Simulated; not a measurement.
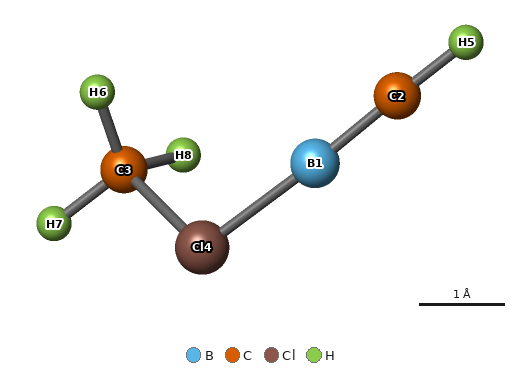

*The input geometry (ball-and-stick view, seen at a tilt; atoms are numbered from 1 in the order of the input).*

Bond lengths as drawn: B–C 1.30 Å, B–Cl 1.74 Å, C–Cl 1.83 Å and C–H 1.07 to 1.09 Å.

## Single-point calculation of C$_{2}$H$_{4}$BCl

System: C$_{2}$H$_{4}$BCl.
Method: RKS r2SCAN-D4/def2-TZVPP.

The geometry comes from this level: PBE0-D4/def2-TZVP.

What the program printed:
```
Functional definition: r2SCAN
  name "r2SCAN"
  cite "Furness, Kaplan, Ning, Perdew & Sun, J. Phys. Chem. Lett. 11, 8208 (2020) doi:10.1021/acs.jpclett.0c02405"
  cite "Furness, Kaplan, Ning, Perdew & Sun, J. Phys. Chem. Lett. 11, 9248 (2020) doi:10.1021/acs.jpclett.0c03077"
  parent r2scan
  parameter k0 = 0.174
  parameter k1 = 0.065
  parameter a1 = 4.9479
  exchange = r2scan_x(k0 = k0, k1 = k1, a1 = a1)
  correlation = r2scan_c
1059 factors; their error is unknown
mean field evaluation 1: about -15313.4481 eV, gradient 8.5e1 eV
mean field evaluation 2: about -15202.1872 eV, gradient 1.8e2 eV
mean field evaluation 4: about -15322.7723 eV, gradient 5.6e1 eV
mean field evaluation 8: about -15332.2770 eV, gradient 3.6e-1 eV
mean field evaluation 16: about -15332.2586 eV, gradient 2.6e-4 eV
mean field -15332.25864506 eV, -563.4501126279 hartree, gradient 2.4e-5 eV, S^2 0.000000; 0 other end points of the search recorded, 0 dependent functions left out
reference -15332.25865658 eV, -563.4501130512 hartree; 19, 19 occupied and 172, 172 virtual orbitals, 1059 factors
Total energy: -15332.29417770 eV, -563.4514184281 hartree
```

The run was set up as follows.

The input:
```yaml
crystal:
  periodic: [false, false, false]
  atoms:
    - {symbol: B, position_ang: [-0.375453, 0.161577, -1.304085]}
    - {symbol: C, position_ang: [-0.812362, 1.229645, -1.905475]}
    - {symbol: C, position_ang: [0.502675, -0.638796, 1.305538]}
    - {symbol: Cl, position_ang: [0.214873, -1.207921, -0.409650]}
    - {symbol: H, position_ang: [-1.173683, 2.087942, -2.429255]}
    - {symbol: H, position_ang: [1.237612, 0.156873, 1.230573]}
    - {symbol: H, position_ang: [0.865766, -1.507183, 1.851872]}
    - {symbol: H, position_ang: [-0.459437, -0.282148, 1.660482]}
basis:
  gaussian: {orbitals: def2-TZVPP}
hamiltonian: {xc: r2scan, dispersion: d4}
```

Command:
```bash
dft run in.yaml --threads 2 --pin off --events-out ev --progress --plain --max-ram 4352MiB
```

Results in brief:

```json
{"quantity": "outcome", "value": "converged"}
{"quantity": "total energy", "value": "−15332.2942 eV"}
{"quantity": "mean-field energy", "value": "−15332.2587 eV"}
{"quantity": "dispersion energy", "value": "−0.0355 eV"}
{"quantity": "SCF solution under orbital rotations", "value": "stable"}
{"quantity": "hardware", "value": "2 threads of Arm Neoverse V1, 23 GiB of memory available, shared host"}
{"quantity": "wall time", "value": "4.5 s (CPU time 8.5 s)"}
{"quantity": "peak memory", "value": "0.21 GiB"}
```
